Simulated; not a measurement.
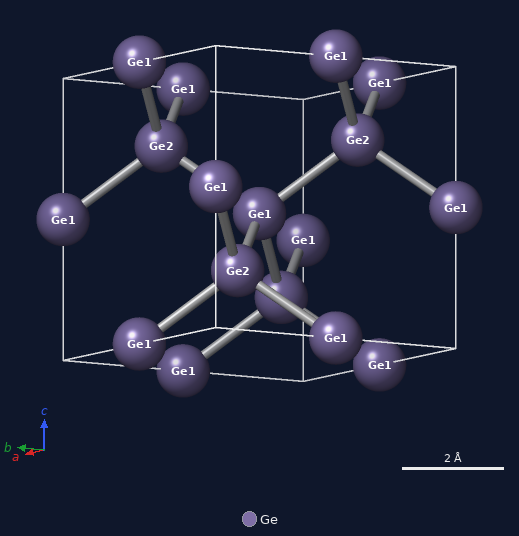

*The input geometry (ball-and-stick view of the cell 4 times as large as that of the calculation, set on its symmetry axes, seen at an oblique angle; atoms are numbered from 1 in the order of the input).*

Near neighbours in the crystal (not all of them lie inside the picture): Ge has 4 Ge at 2.45 Å.

Geometry relaxation, with input and output: Ge (part 1 of 2)

- system: Ge (Fd-3m, 2 atoms in the cell)
- method: DFT, LDA, PAW with the program's default frozen-core files, scalar-relativistic, no spin polarisation

The structure derives from an entry of the Crystallography Open Database. It belongs to a series of runs on one base structure; here: relaxed, PAW files. Figures and captions count atoms from 1; the log counts them from 0 in places.

Input file
```yaml
crystal:
  lattice:
    - [0.0, 2.828675, 2.828675]
    - [2.828675, 0.0, 2.828675]
    - [2.828675, 2.828675, 0.0]
  atoms:
    - { symbol: Ge, position: [0.5, 0.5, 0.5] }
    - { symbol: Ge, position: [0.75, 0.75, 0.75] }
kpoints:
  mp_grid: { grid: [10, 10, 10] }
scf:
  occupations: { method: fermi_dirac, width: 0.05 }
hamiltonian:
  xc: lda
  pseudopotentials: { kind: paw }
output:
  forces: true
  stress: true
  write_density: true
  write_potential: true
  elf: true
  volumetric_format: npy
relax:
  f_tol: 0.003
  max_steps: 80
  cell: {}
```

Run as:
```bash
dft run input.yaml --threads 1 --pin off --max-ram 3072MiB --backend cpu --events-out ev --progress --plain --runs-dir out
```

Log
```
Engine: dft, aarch64-unknown-linux-gnu
Pseudopotentials: kind: paw
Pseudopotential: Ge, paw, valence charge 14, recommended cutoff 420 eV (normal), Ge.paw
Functional definition: SPW92
  exchange = slater_x
  correlation = pw_c
Crystal: 2 atoms, lattice volume = 45.267 Å³
Basis set: ecut = 420 eV, 893 PW (Γ)
Bands: 18, of which v1, the nominal top of the filled ones, is band 14 counted from 1 (13 counted from 0)
Symmetry: 48 space group operations
Space group: Fd-3m (ITA 227), of the structure as read, at distance tolerance 3.6e-5 Å
k-points: 47 of 1000
Non-local potential: Ge, projectors of the file, l = 0: 2, l = 1: 2, l = 2: 3, l = 3: 1
PAW form: soft (Blöchl's): semilocal exchange-correlation on the pseudo side does not see the compensation charge
PAW frozen core: Ge, regenerated for the run's functional, and the local potential with it (the file was generated under x = pbe(κ = 0.804, μ = 0.2195149727645171), c = pbe(β = 0.06672455060314922))
PAW one-centre angular grid: Ge, 590 points (default); XC on 64 Gauss nodes
Initial density: superposition of atomic densities (neutral atoms: chi_scale 0, normalization atom), corrected by the library's trained network
Initial wavefunctions: pseudopotential atomic-orbital guess
Functional: x = slater, c = lda
SCF iter   1: F=—  HF=-8431.435670 eV  |F-HF|=—  |Δ(HF+E_count)|=         —  Δρ=4.96e-3  dr2=4.49e-3  ethr=1.77e-3  ⟨swp⟩=6.0  Hψ=4017  notcnv=0
preconditioner: auto → none  [insulator: Δε(μ)=0.197 eV  Ē_g=23.463 eV  σ=0.050 eV  W_gap=0.58  n_scr=14 (ndim 8)  ℏωp=29.2 eV  f_vac=0.074  D(μ)=0.09/eV (n_scr^D=0)  ε∞_Penn≈2.5]
SCF iter   2: F=—  HF=-8431.433773 eV  |F-HF|=—  |Δ(HF+E_count)|=   1.90e-3  Δρ=2.57e-3  dr2=1.08e-3  ethr=1.60e-5  ⟨swp⟩=1.3  Hψ=1247  notcnv=0
SCF iter   3: F=—  HF=-8431.433713 eV  |F-HF|=—  |Δ(HF+E_count)|=   6.00e-5  Δρ=5.59e-4  dr2=6.74e-5  ethr=3.87e-6  ⟨swp⟩=2.0  Hψ=1316  notcnv=0
SCF iter   4: F=—  HF=-8431.433618 eV  |F-HF|=—  |Δ(HF+E_count)|=   9.50e-5  Δρ=1.67e-4  dr2=6.69e-6  ethr=2.41e-7  ⟨swp⟩=2.0  Hψ=1432  notcnv=0
SCF iter   5: F=—  HF=-8431.433608 eV  |F-HF|=—  |Δ(HF+E_count)|=   9.87e-6  Δρ=2.03e-5  dr2=7.15e-8  ethr=2.39e-8  ⟨swp⟩=2.0  Hψ=1506  notcnv=0
SCF iter   6: F=-8431.433608 eV  HF=-8431.433608 eV  |F-HF|=1.01e-8  |Δ(HF+E_count)|=   6.08e-8  Δρ=4.69e-6  dr2=4.26e-9  ethr=2.55e-10  ⟨swp⟩=7.0  Hψ=4878  notcnv=0
SCF 1 converged in 6 iterations: F = -8431.433608 eV  dr2 = 4.26e-9
  greatest PAW one-centre occupation: 0.998 electrons in one spin orbital (limit 2), on the Ge atom at site 1 (counted from 0), in its partial waves of l = 2
relax step   1: F+E_penalty+E_count = -8431.43360811 eV  Δ(F+E_penalty+E_count) = +0.000e0 eV  max|allowed force component| = 8.095e-18 eV/Å  Δτ_max = 0.0000 Å  P = -1.277 GPa  Ω = 45.267 Å³  (6 SCF iters, dr2 threshold 1.00e-7 eV, accepted)
Crystal: 2 atoms, lattice volume = 44.588 Å³
Initial density: handed on by an earlier stage of this run
Initial wavefunctions: those handed on with the density
iter 1 solved again at ethr=1.10e-6 eV; its pass at ethr=3.10e-3 eV (dr2=3.09e-4 eV) is discarded
SCF iter   1: F=—  HF=-8431.437080 eV  |F-HF|=—  |Δ(HF+E_count)|=         —  Δρ=7.44e-4  dr2=3.10e-4  ethr=1.10e-6  ⟨swp⟩=2.0  Hψ=4703  notcnv=0
preconditioner: auto → Kerker (q_TF=auto, 2.525 Å⁻¹)  [metal: Δε(μ)=0.095 eV  Ē_g=23.540 eV  σ=0.050 eV  W_gap=0.39  n_scr=14 (ndim 8)  ℏωp=29.4 eV  f_vac=0.054  D(μ)=0.07/eV (n_scr^D=0)]
SCF iter   2: F=—  HF=-8431.437045 eV  |F-HF|=—  |Δ(HF+E_count)|=   3.48e-5  Δρ=5.05e-4  dr2=1.65e-4  ethr=1.10e-6  ⟨swp⟩=1.0  Hψ=846  notcnv=0
SCF iter   3: F=—  HF=-8431.437003 eV  |F-HF|=—  |Δ(HF+E_count)|=   4.24e-5  Δρ=1.04e-4  dr2=9.12e-6  ethr=5.91e-7  ⟨swp⟩=2.0  Hψ=1031  notcnv=0
SCF iter   4: F=—  HF=-8431.437003 eV  |F-HF|=—  |Δ(HF+E_count)|=   5.72e-7  Δρ=3.03e-5  dr2=2.72e-7  ethr=3.26e-8  ⟨swp⟩=3.0  Hψ=1521  notcnv=0
SCF iter   5: F=-8431.437003 eV  HF=-8431.437003 eV  |F-HF|=5.20e-8  |Δ(HF+E_count)|=   1.66e-7  Δρ=9.37e-6  dr2=4.20e-8  ethr=7.14e-10  ⟨swp⟩=7.0  Hψ=4988  notcnv=0
SCF 2 converged in 5 iterations: F = -8431.437003 eV  dr2 = 4.20e-8
relax step   2: F+E_penalty+E_count = -8431.43700312 eV  Δ(F+E_penalty+E_count) = -3.395e-3 eV  max|allowed force component| = 2.313e-17 eV/Å  Δτ_max = 0.0000 Å  P = -0.260 GPa  Ω = 44.588 Å³  energy of the carried Pulay correction = +1.104e-4 eV  (5 SCF iters, dr2 threshold 2.00e-7 eV, accepted)
Crystal: 2 atoms, lattice volume = 44.417 Å³
iter 1 solved again at ethr=8.81e-8 eV; its pass at ethr=3.10e-3 eV (dr2=2.47e-5 eV) is discarded
SCF iter   1: F=—  HF=-8431.437172 eV  |F-HF|=—  |Δ(HF+E_count)|=         —  Δρ=1.91e-4  dr2=2.10e-5  ethr=8.81e-8  ⟨swp⟩=2.0  Hψ=4604  notcnv=0
preconditioner: auto → Kerker (q_TF=auto, 2.526 Å⁻¹)  [metal: Δε(μ)=0.105 eV  Ē_g=23.555 eV  σ=0.050 eV  W_gap=0.43  n_scr=14 (ndim 8)  ℏωp=29.5 eV  f_vac=0.055  D(μ)=0.07/eV (n_scr^D=0)]
SCF iter   2: F=—  HF=-8431.437169 eV  |F-HF|=—  |Δ(HF+E_count)|=   2.27e-6  Δρ=1.30e-4  dr2=1.12e-5  ethr=7.48e-8  ⟨swp⟩=1.0  Hψ=846  notcnv=0
SCF iter   3: F=—  HF=-8431.437167 eV  |F-HF|=—  |Δ(HF+E_count)|=   2.43e-6  Δρ=3.31e-5  dr2=9.04e-7  ethr=4.00e-8  ⟨swp⟩=2.0  Hψ=954  notcnv=0
SCF iter   4: F=-8431.437167 eV  HF=-8431.437167 eV  |F-HF|=2.64e-8  |Δ(HF+E_count)|=   1.48e-7  Δρ=1.98e-5  dr2=1.59e-7  ethr=6.05e-10  ⟨swp⟩=6.0  Hψ=5302  notcnv=0
SCF 3 converged in 4 iterations: F = -8431.437167 eV  dr2 = 1.59e-7
relax step   3: F+E_penalty+E_count = -8431.43716673 eV  Δ(F+E_penalty+E_count) = -1.636e-4 eV  max|allowed force component| = 9.714e-17 eV/Å  Δτ_max = 0.0000 Å  P = +0.006 GPa  Ω = 44.417 Å³  energy of the carried Pulay correction = +1.384e-4 eV  (4 SCF iters, dr2 threshold 1.69e-7 eV, accepted)
Initial wavefunctions: pseudopotential atomic-orbital guess (no wavefunctions were taken with the density)
iter 1 solved again at ethr=2.57e-7 eV; its pass at ethr=3.10e-3 eV (dr2=7.21e-5 eV) is discarded
SCF iter   1: F=—  HF=-8431.437030 eV  |F-HF|=—  |Δ(HF+E_count)|=         —  Δρ=2.30e-5  dr2=1.59e-7  ethr=2.57e-7  ⟨swp⟩=2.5  Hψ=5858  notcnv=0
preconditioner: auto → Kerker (q_TF=auto, 2.526 Å⁻¹)  [metal: Δε(μ)=0.104 eV  Ē_g=23.554 eV  σ=0.050 eV  W_gap=0.43  n_scr=14 (ndim 8)  ℏωp=29.5 eV  f_vac=0.056  D(μ)=0.07/eV (n_scr^D=0)]
SCF iter   2: F=—  HF=-8431.437029 eV  |F-HF|=—  |Δ(HF+E_count)|=   6.55e-7  Δρ=1.61e-5  dr2=8.27e-8  ethr=5.68e-10  ⟨swp⟩=2.0  Hψ=1387  notcnv=0
SCF iter   3: F=—  HF=-8431.437029 eV  |F-HF|=—  |Δ(HF+E_count)|=   5.46e-8  Δρ=4.84e-6  dr2=1.59e-8  ethr=2.95e-10  ⟨swp⟩=2.0  Hψ=1451  notcnv=0
SCF iter   4: F=—  HF=-8431.437029 eV  |F-HF|=—  |Δ(HF+E_count)|=   2.44e-9  Δρ=1.85e-6  dr2=2.57e-9  ethr=5.69e-11  ⟨swp⟩=2.0  Hψ=1458  notcnv=0
SCF iter   5: F=—  HF=-8431.437029 eV  |F-HF|=—  |Δ(HF+E_count)|=  5.68e-10  Δρ=6.85e-7  dr2=2.04e-10  ethr=9.18e-12  ⟨swp⟩=2.0  Hψ=1474  notcnv=0
SCF iter   6: F=-8431.437029 eV  HF=-8431.437029 eV  |F-HF|=7.28e-12  |Δ(HF+E_count)|=  9.28e-11  Δρ=9.99e-8  dr2=5.79e-12  ethr=1.00e-12  ⟨swp⟩=3.9  Hψ=3981  notcnv=0
SCF 4 converged in 6 iterations: F = -8431.437029 eV  dr2 = 5.79e-12
relax step   4: F+E_penalty+E_count = -8431.43702919 eV  Δ(F+E_penalty+E_count) = +1.375e-4 eV  max|allowed force component| = 5.551e-17 eV/Å  Δτ_max = 0.0000 Å  P = +0.008 GPa  Ω = 44.417 Å³  stress off target by 7.98e-3 GPa  SCF on the basis re-selected at this cell (its energy is not comparable with the rows above)  (6 SCF iters)
```

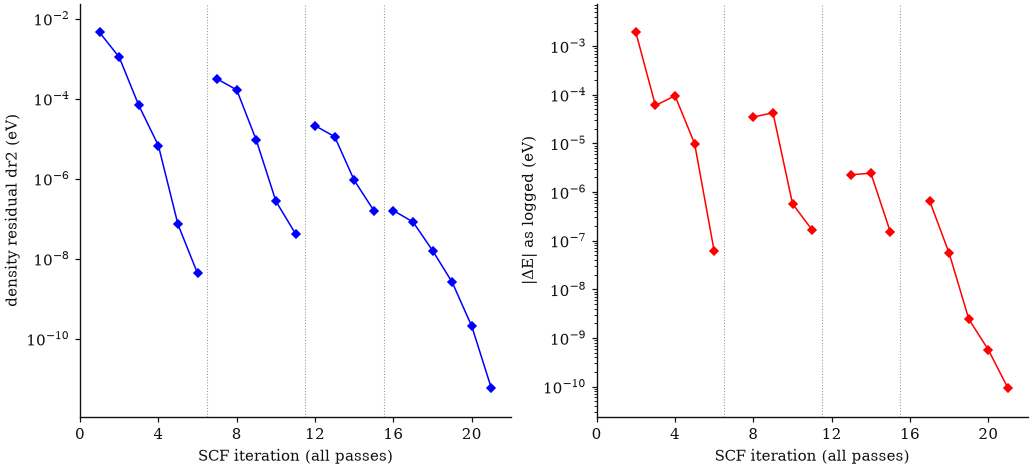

*Convergence of the self-consistent field: density residual dr2 and size of the energy change against the SCF iteration. The dotted lines part the SCF passes of the relaxation: geometry steps, rejected trials and re-solves on a re-selected basis.*

The passes take 6, 5, 4 and 6 iterations.

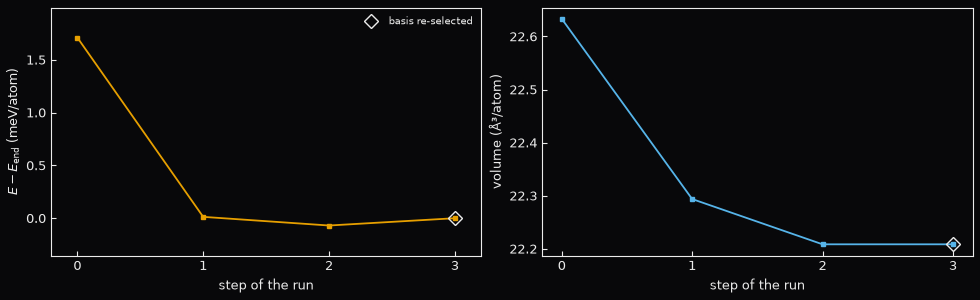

*Progress of the relaxation, step by step (the first geometry is step 0 here and step 1 in the log).*

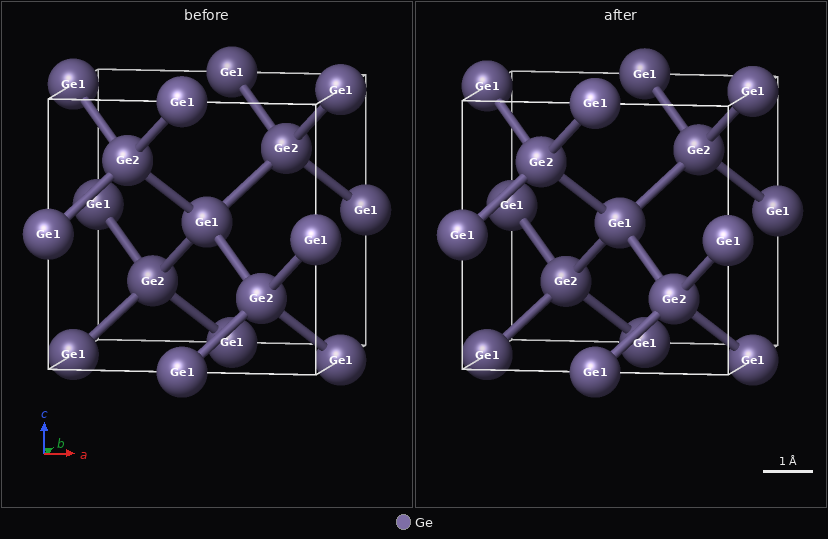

*Before (left) and after (right) the relaxation, at one scale (ball-and-stick view of the cell 4 times as large as that of the calculation, set on its symmetry axes, seen slightly off an axis).*

Over 2 geometry steps the energy falls by 1.8 meV per atom. All forces vanish by symmetry, so only the cell relaxes. The pressure goes from −1.28 to 0.01 GPa. The atoms keep their places relative to the cell (all moves are under 0.005 Å). The volume changes by −1.9 %, with a = b = c 5.657 → 5.622 Å (−0.6 %). Distances before and after: Ge1–Ge2 2.450 → 2.434 Å. The space group stays Fd-3m (No. 227). A last SCF at the same geometry on a re-selected plane-wave basis shifts the energy by +0.1 meV per atom. (Atoms are counted from 1 in the order of the input.)

```
basis re-selected at this cell: Δ(F+E_penalty+E_count) = +1.375e-4 eV, ΔP = +0.002 GPa vs the last step (what re-selecting the basis moved, of the pressure what is left beyond the Pulay correction that the steps carried, after the strain that the cell walked since its last selection, with what the two solves' SCF thresholds leave and, on support functions, any second-order correction that the steps lacked; it is no measure of the basis error at this ecutwfc). This SCF's stress stands 7.98e-3 GPa from its target on what of the cell is left free (relax.cell.stress_tol is 5.00e-2 GPa) and its largest allowed force component is 5.55e-17 eV/Å (relax.f_tol is 3.00e-3 eV/Å): within both
SCF converged after 6 iterations
Free energy (F): -8431.437029 eV
Harris-Foulkes:  -8431.437029 eV  (|F-HF|=7.28e-12)
Internal energy: -8431.436379 eV  (E = F + TS)
E sigma→0 (E₀):  -8431.436704 eV
Entropy (-TS):   -0.000650 eV (-0.325 meV/atom)
Fermi energy:    8.530970 eV
--- Per-component energies (eV) ---
  E_band       = -303.656705
  E_kinetic    = 224.587114
  E_local      = -4923.980868  (includes V_loc(G=0)·N_el)
  E_nonlocal   = 843.457889
  E_hartree    = 2158.718156
  E_xc         = -150.869722
  E_vxc        = -130.854652  (∫ρ·V_xc dr)
  E_paw        = -3882.777562  (= ΣΔE_a)
  E_vpaw       = -634.302942  (= ΣTr[D̂ρ^β])
  E_aug_tail   = 0.000603  (compensation charges beyond the density's cutoff)
  E_ewald      = -2704.388642
  E_core_change = 3.816652  (= ΣΔE_core)
  E_smearing   = -0.000650  (= −TS)
  E_closure    = 0.000000  (closes the sum)
  Σ components = -8431.437029   (vs F -8431.437029, Δ=0.00e0)
```

Time and hardware: the run behind this (2 atoms in its input) took 7.5 s (wall time) on one thread of Arm Neoverse V2, with a peak memory of 0.39 GiB. The host was shared, and the program was a development build.
